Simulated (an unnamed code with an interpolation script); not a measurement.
# Density of states of Zr₃N₄: LDA and G₀W₀

Zr₃N₄ (space group I4̄3d, No. 220); a = 6.740 Å. LDA levels and G₀W₀ quasiparticle levels, both computed with an electronic-structure code and interpolated to a dense mesh through Wannier functions; each level is drawn as a Gaussian (σ = 0.21 eV), and only the bands next to the gap are shown, the empty ones as far up as the interpolation can be trusted.

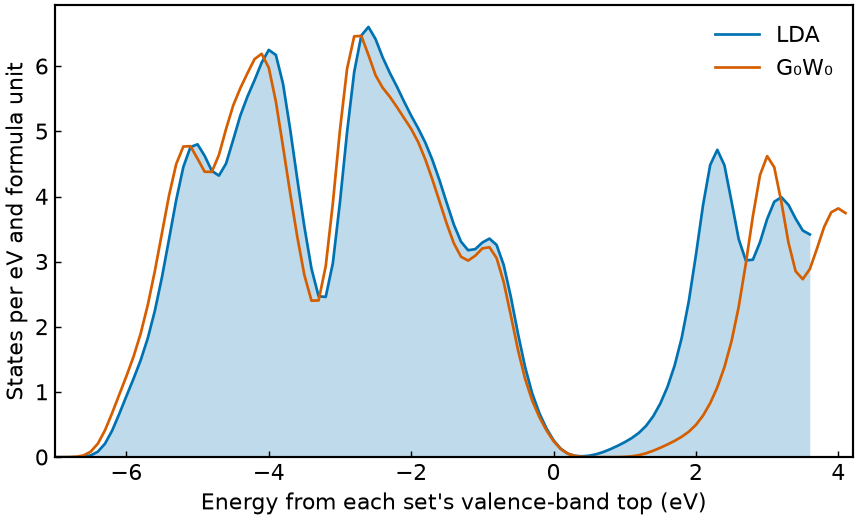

The quasiparticle correction widens the gap from 0.62 to 1.28 eV. The filled bands in the plot are 6.18 eV wide in LDA and 6.28 eV in G₀W₀. Basis and mesh are finite, so the G₀W₀ gap isn't fully converged. It also depends on the LDA levels that it starts from.

Wall times in the study that this comes from, which may hold more runs than are used here (LDA, Zr3N4, 14 atoms, k-mesh 4×4×4, cutoff 420 eV), all on 1 × NVIDIA H100 80GB HBM3 (shared by up to 6 runs) with 3 threads of AMD EPYC 7R13 (Zen 3), shared host:

| run | empty bands | screening cutoff | frequencies | wall time |
| --- | --- | --- | --- | --- |
| SCF and Wannier overlaps | – | – | – | 67 s |
| G0W0 | 638 | 150 eV | contour deformation | 2.1 min |
